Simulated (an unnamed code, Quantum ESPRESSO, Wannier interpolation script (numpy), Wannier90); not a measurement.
# Do two codes agree on the Hall response of NiPt?, part 2 of 2

Aim: run one cell of NiPt through two programs and see how far the Hall conductivities agree.

unnamed code, and Quantum ESPRESSO with Wannier90; PBE, plane waves, spinors with spin–orbit coupling; Wannier interpolation.

So far. Step 4 (Sums over the zone): On the meshes from coarse to fine the spin Hall component z:xy at 300 K reads 1737, 1727 and 1723 (hbar/e) S/cm. The last step changes it by under 1 %, so at the Fermi energy the sum has settled for this model. Step 5 (SCF on spinors, Quantum ESPRESSO): The run ends ferromagnetic, in the typed pattern.

## Step 7: The interface to Wannier90

Level of this step: PBE plane-wave DFT on spinors with spin-orbit coupling, PseudoDojo norm-conserving fully relativistic potentials; Wannier functions (Quantum ESPRESSO).

Overlaps between neighbouring points give spreads and the position operator; the spin matrices serve the spin current.

pw2wan.in reads:

```
&inputpp
  outdir = './tmp', prefix = 'w', seedname = 'w'
  write_mmn = .true., write_amn = .true., write_spn = .true., spn_formatted = .true.
/
```

Command:

```bash
> OMP_NUM_THREADS=1 mpirun -n 2 pw2wannier90.x -in pw2wan.in > pw2wannier90.out
```

Output:

```text
[excerpt: banner, timings and solver notes left out]
[banner, memory and clock lines left out]
     Reading nscf_save data
     ./tmp/w.save/
     IMPORTANT: XC functional enforced from input :
     Exchange-correlation= PBE
                           (   1   4   3   4   0   0   0)
     Any further DFT definition will be discarded
     Please, verify this is what you really want
     Reading collected, re-writing distributed wavefunctions
      Spin CASE ( non-collinear )
  Wannier mode is: standalone
  -----------------
  *** Reading nnkp
  -----------------
[...]
0.500000    0.500000    0.660221  1  1  1    1.000000
[... cut ...]
  *** Compute  A projections
  Number of local k points =      100
  AMN calculated
  ---------------
  *** Compute  M
  ---------------
  Number of local k points =      100
  MMN calculated
  ------------------
  *** Compute  Spin
  ------------------
  Number of local k points =      100
  SPIN calculated
  *** Orbital terms are not computed
  *** SHC terms are not computed
  ----------------
  *** Write bands
  ----------------
  *** Plot info is not printed
  *** Parity info is not printed
  ------------
  *** Stop pp
  ------------
     Internal routines:
     Internal routines:
```

## Step 8: Wannier90

The subspace is chosen for smoothness across the zone with the frozen states kept; with no localisation steps the functions are the projections of the trial orbitals on that subspace.

w.win reads:

```
num_wann = 36
num_bands = 74
exclude_bands = 1-16
dis_win_max = 68.41
dis_froz_max = 24.2
dis_num_iter = 40
dis_conv_tol = 1e-7
dis_mix_ratio = 0.8
num_iter = 0
conv_tol = 1e-6
conv_window = 4
num_print_cycles = 50
guiding_centres = true
spinors = true
spn_formatted = true
write_u_matrices = true
begin projections
f=0.500000,0.500000,0.500000:s;p;d
f=0.000000,0.000000,0.000000:s;p;d
end projections
begin unit_cell_cart
ang
 2.70993979 0.00000000 0.00000000
 0.00000000 2.70993979 0.00000000
 0.00000000 0.00000000 3.57832000
end unit_cell_cart
begin atoms_frac
Ni 0.50000000 0.50000000 0.50000000
Pt 0.00000000 0.00000000 0.00000000
end atoms_frac
mp_grid = 5 5 4
begin kpoints
 0.0000000000 0.0000000000 0.0000000000
 0.0000000000 0.0000000000 0.2500000000
 0.0000000000 0.0000000000 0.5000000000
 ... (the rest of the uniform mesh)
end kpoints
```

Command:

```bash
> OMP_NUM_THREADS=1 mpirun -n 2 wannier90.x w > wannier90.out
```

Output:

```text
[excerpt: banners, tables of k-points and intermediate centres left out]
                                    SYSTEM
                                    ------
                              Lattice Vectors (Ang)
                    a_1     2.709940   0.000000   0.000000
                    a_2     0.000000   2.709940   0.000000
                    a_3     0.000000   0.000000   3.578320
                   Unit Cell Volume:      26.27837  (Ang^3)
                        Reciprocal-Space Vectors (Ang^-1)
                    b_1     2.318570   0.000000   0.000000
[...]
 All done: wannier90 exiting
```

Wannier90's subspace iteration was stopped at its cap, which is common practice; the check of the interpolation is the first test of the model.

This step gave:

- gauge-invariant spread: 22.51 Å²
- diagonal spread: 2.96e-4 Å²
- off-diagonal spread: 17.93 Å²
- total spread: 40.45 Å²

Interpolated by postw90 (geninterp) along a path through the zone, the model misses the run's bands near the Fermi energy by 28 meV r.m.s. (187 meV at most).

## Step 9: Sums over the zone

The same sums are made on Wannier90's model.

A script takes Wannier90's subspace and gauge as they are, with no iterations of its own, and reads the exact spin matrices. Pairs of states closer than 0.02 eV are damped in the spin and orbital sums (the key broadening serves the optics alone). Meshes are rounded to multiples of the Wannier mesh, and the results are averaged over the point group, which imposes its zeros and equalities. The key l_leaves_out drops the listed p shells from the orbital operator. Vectors are given as (σ_yz, σ_zx, σ_xy). The axis is that of the majority spin, which the programs print as a positive magnetization (up less down electrons); the magnetic moment of electrons points against their spin, so papers that count along it give the other sign.

berry.in reads:

```
seed = w
model = wannier90
reduce_mesh = true
fermi_energy = 21.19954
temperature = 300
threads = 2
electrons = 20
moments = 0.000 -0.000 0.740  -0.000 0.000 0.333
meshes = 20 20 16  45 45 36  65 65 52
outer_window = 11.27 68.41
frozen_window = 11.27 24.2
l_leaves_out = 2 5  # p shells of the metals
broadening = 0.1
plane = -0.5 -0.0 -0.5  1 0 0  0 0 1
plane_points = 61
node_window = 0.2
node_mesh = 14
```

Command:

```bash
> python berry.py berry.in
```

Output:

```text
Wannier interpolation of Berry-phase quantities

 bands 74, functions 36, k-points 100 (5 5 4), neighbours 6
 states in the outer window: 66 to 73; frozen: 20 to 24
 subspace: Omega_I = 22.5129 A^2 [...]; least singular value of the projections 1.56e-01; [...]; share on the trial orbitals 0.9830
 total spread 40.4454 A^2
   n      centre (A)                     spread (A^2)
   1    1.3550    1.3550    1.7892     1.4266
   2    1.3550    1.3550    1.7892     1.4337
   3    1.3550    1.3550    1.7892     1.4678
   4    1.3550    1.3550    1.7892     1.4765
   5    1.3550    1.3550    1.7892     1.4503
   6    1.3550    1.3550    1.7892     1.4524
[...]
sums are averaged over 16 operations of the point group (8 with time reversal)
 Fermi level of the model for 20 electrons at 300 K: 21.2028 eV (+3 meV from the typed one)
 model ready after 9 s

 anomalous Hall conductivity at the Fermi level (S/cm)
   mesh            T = 0: yz          zx          xy    |  T: yz          zx          xy       seconds   points summed
   20   20   16          0.0         0.0      1133.7  |         0.0         0.0      1177.4       9.7      6400
   45   45   36          0.0         0.0      1368.8  |         0.0         0.0      1209.0      11.2      7500
   65   65   52          0.0         0.0      1219.5  |         0.0         0.0      1212.7      28.8     19600
 mesh 20 20 16: spin Hall z:xy x:yz y:zx    1732.0    2347.7    2116.1; orbital    1965.9    1577.7    1399.9; Nernst   0.000   0.000  -0.787
 mesh 45 45 36: spin Hall z:xy x:yz y:zx    1693.8    2267.8    2084.8; orbital    2030.0    1553.3    1379.4; Nernst   0.000   0.000  -0.710
 mesh 65 65 52: spin Hall z:xy x:yz y:zx    1681.2    2273.7    2109.4; orbital    2035.5    1499.1    1374.0; Nernst   0.000   0.000  -0.972
 largest part removed by the averaging on the shifted mesh 20 20 16 (noise of model and mesh): ahc 20, shc 103, ohc 101

 at the Fermi level, T = 300 K: states below 20.000, density of states 3.046 /eV a cell
 anomalous Nernst conductivity yz zx xy (A/(m K)):     0.000     0.000    -0.972
 plasma energies xx yy zz (eV):    5.845    5.845    5.160
 spin moment of the model (muB):    0.000    0.000    0.991
 orbital moment about the atoms (muB):   0.0000   0.0000   0.1160
 spin Hall conductivity ((hbar/e) S/cm); rows current, columns field
   x         0.0        0.0        0.0
             0.0        0.0     2273.7
             0.0    -2109.4        0.0
   y         0.0        0.0    -2273.7
             0.0        0.0        0.0
          2109.4        0.0        0.0
   z         0.0     1681.2        0.0
         -1681.2        0.0        0.0
             0.0        0.0        0.0
 orbital (atom-centred) Hall conductivity ((hbar/e) S/cm); rows current, columns field
   x         0.0        0.0        0.0
             0.0        0.0     1499.1
             0.0    -1374.0        0.0
   y         0.0        0.0    -1499.1
             0.0        0.0        0.0
          1374.0        0.0        0.0
   z         0.0     2035.5        0.0
         -2035.5        0.0        0.0
             0.0        0.0        0.0
[...]
curvature map on 61 x 61 points: largest |Omega| x y z (A^2)     1008.8        0.0      578.1

 touching points of neighbouring bands within 0.2 eV: 40 found (12 s; the search isn't exhaustive)
    k (fractional)              lower band  E-EF (eV)  Chern number
  -0.1247   0.3626   0.0000       21       0.046 line or unresolved
   0.3626  -0.1247   0.0000       21       0.046 line or unresolved
   0.0845  -0.3467   0.0000       21      -0.043 line or unresolved
  -0.3467   0.0845   0.0000       21      -0.043 line or unresolved
  -0.4840   0.0000   0.4243       18      -0.171       -1
   0.0000  -0.4840   0.4243       18      -0.171       -1
   0.4999   0.5000   0.1020       16      -0.004       +2
   0.0000   0.2563   0.4440       21      -0.017       +1
   0.2563   0.0000   0.4440       21      -0.017       +1
   0.0213  -0.4734  -0.5000       20       0.055 line or unresolved
  -0.4734   0.0213  -0.5000       20       0.055 line or unresolved
  -0.3253  -0.3568   0.0000       19      -0.159 line or unresolved
  -0.0601  -0.3386   0.0000       21      -0.086 line or unresolved
  -0.3386  -0.0601   0.0000       21      -0.086 line or unresolved
  -0.5000   0.0000  -0.2862       20       0.127       +1
   0.0000  -0.5000  -0.2862       20       0.127       +1
  -0.3292   0.0009   0.0000       21      -0.136 line or unresolved
   0.0009  -0.3292   0.0000       21      -0.136 line or unresolved
   0.0048   0.2490   0.5000       23       0.170 line or unresolved
   0.2490   0.0048   0.5000       23       0.170 line or unresolved
   0.3682   0.3802   0.0000       20       0.125 line or unresolved
  -0.3318   0.4334   0.0000       18       0.002 line or unresolved
   0.4334  -0.3318   0.0000       18       0.002 line or unresolved
  -0.4840   0.0000  -0.4243       18      -0.171       +1
   0.0000  -0.4840  -0.4243       18      -0.171       +1
   0.5000   0.0000   0.2862       20       0.127       -1
   0.0000   0.5000   0.2862       20       0.127       -1
   0.0287   0.3315   0.0000       21      -0.124 line or unresolved
   0.3315   0.0287   0.0000       21      -0.124 line or unresolved
   0.3729   0.1492   0.0000       21       0.108 line or unresolved
   0.1492   0.3729   0.0000       21       0.108 line or unresolved
   0.3442  -0.0776   0.0000       21      -0.056 line or unresolved
  -0.0776   0.3442   0.0000       21      -0.056 line or unresolved
   0.0539   0.3369   0.0000       21      -0.095 line or unresolved
   0.3369   0.0539   0.0000       21      -0.095 line or unresolved
   0.0000   0.5000  -0.4679       19      -0.089       +1
   0.5000   0.0000  -0.4679       19      -0.089       +1
   0.0000   0.0000  -0.2635       22       0.099       -1
  -0.2142   0.0175  -0.4328       21      -0.134 line or unresolved
   0.0175  -0.2142  -0.4328       21      -0.134 line or unresolved

 done after 77 s
```

Wall time 78 s (2 threads); peak memory 0.45 GiB.

The model follows the run's bands within 1.5 eV of the Fermi energy to 28 meV r.m.s. and 187 meV at worst, inside the 50 and 400 meV that were set as limits.

On the meshes from coarse to fine the Hall conductivity along the spin axis at 300 K reads 1177, 1209 and 1213 S/cm. The last step changes it by under 1 %, so at the Fermi energy the sum has settled for this model.

On the meshes from coarse to fine the spin Hall component z:xy at 300 K reads 1732, 1694 and 1681 (hbar/e) S/cm. The last step changes it by under 1 %, so at the Fermi energy the sum has settled for this model.

## Step 10: The two chains compared

Potentials: norm-conserving in the unnamed code, norm-conserving in Quantum ESPRESSO (the same PseudoDojo files). Cutoffs 1070 and 1129.3 eV, self-consistent meshes 8×8×6 and 8×8×6, smearing 0.05 and 0.05 eV.

| quantity | unnamed code | Quantum ESPRESSO |
| --- | --- | --- |
| Hall conductivity along the spin axis (S/cm) | 1217 | 1213 |
| spin Hall conductivity ((hbar/e) S/cm) | 1723 | 1681 |
| miss along the path near the Fermi energy, r.m.s. (eV) | 0.01914 | 0.0284 |

The runs together. Anomalous Hall conductivity against shift of the Fermi energy, zero at the neutral filling:

| shift of the Fermi energy (eV) | unnamed code (S/cm) | Quantum ESPRESSO (S/cm) |
| --- | --- | --- |
| -1.4 | -256 | -318 |
| -1.2 | -58.2 | 43.9 |
| -1.0 | -707 | -731 |
| -0.8 | -2587 | -2642 |
| -0.6 | -2988 | -3027 |
| -0.4 | -1812 | -1806 |
| -0.2 | -244 | -118 |
| 0.0 | 1217 | 1213 |
| 0.2 | 1729 | 1729 |
| 0.4 | 1307 | 1360 |
| 0.6 | 643 | 670 |
| 0.8 | 289 | 294 |
| 1.0 | 193 | 184 |
| 1.2 | 153 | 148 |
| 1.4 | 139 | 136 |

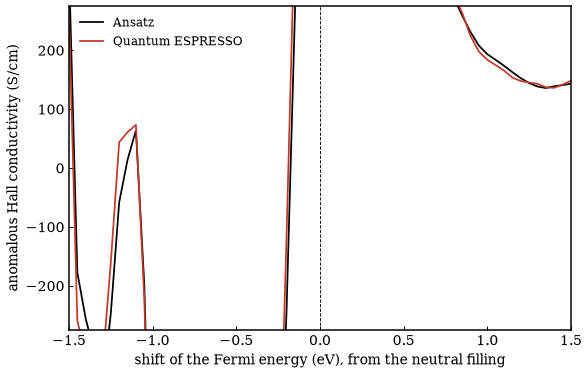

Anomalous Hall conductivity, plotted against shift of the Fermi energy. Below 1 eV the curve runs off the scale.

## Step 11: A check by hand

The volume an atom is 13.14 Å³, and its cube root, d = 2.36 Å, serves as a length scale. One conductance quantum over that length gives (e²/h)/d = 3.874×10⁻⁵ S / 2.36×10⁻⁸ cm = 1642 S/cm. The computed 1213 S/cm is 0.74 of that. For a sample with a resistivity of 50 μΩ cm (σ = 2×10⁴ S/cm, a value assumed for the example) the Hall angle would be 1213/20000 = 6.1 %.

## Step 12: Results

* Hall conductivity along the spin axis, the unnamed code: 1217 S/cm
* Hall conductivity along the spin axis, Quantum ESPRESSO: 1213 S/cm
* spin Hall conductivity, the unnamed code: 1723 (hbar/e) S/cm
* spin Hall conductivity, Quantum ESPRESSO: 1681 (hbar/e) S/cm

What this shows: The Hall conductivities, 1217 and 1213, differ by 0.33 % of the larger. The spin Hall conductivities, 1723 and 1681, differ by 2.4 % of the larger. A shift of the Fermi energy by ±0.1 eV moves the largest component of the unnamed-code model between 759 and 1419 S/cm, so doping, disorder or another functional can change it much. Leaving out the off-diagonal position elements (the tight-binding limit) moves the Hall vector by 0.21 %. Over the scan the two curves (xy) lie furthest apart at a shift of -0.15 eV (260 against 422), which is 4.9 % of the larger curve's peak. Both models are summed by one script on like meshes, so this tests the states and the Wannier functions, not the sum. The spin operators differ too: projected for the unnamed code, exact for Quantum ESPRESSO. postw90, at 0 K, on coarse meshes and at the typed Fermi energy, gives a Hall vector of (0, 0, 854) S/cm on 15×15×12 and a spin Hall component z:xy of 1407 on 15×15×12; sums at 0 K on such meshes scatter, so these are rough checks. The self-consistent runs give net moments of 1.04 and 1.04 μB a cell. In the results only the spin Hall component with the spin along the moments is given; where spin–orbit splittings are small, it also hangs on the damping of close pairs (0.02 eV here). Only the intrinsic part is computed; wherever there are carriers, scattering adds side-jump and skew parts of either sign. The typed magnetic state was kept; it was not shown to be the lowest, and a real sample may order otherwise. The cell comes from a database of computed structures and need not be a phase that has been made.

[Logs and program files are shortened in this print: banners, set-up blocks, solver, clock and traceback lines can be left out without a mark of their own.]

[Logs are printed without paths, hosts, clocks, repeated set-up lines and the standing remarks that a program may print on its own settings, such as how far it seeks lower states.]

[Hosts, paths, dates, database ids (printed as entryN), source tags and the programs' standing remarks are cut or masked in the printed files.]

[Where a cell is said to come from a database of computed structures, the database is the Materials Project.]

[Lattice constants of own cells that a recipe calls measured were typed without a cited source.]

[This study's Quantum ESPRESSO runs used version 7.5.]
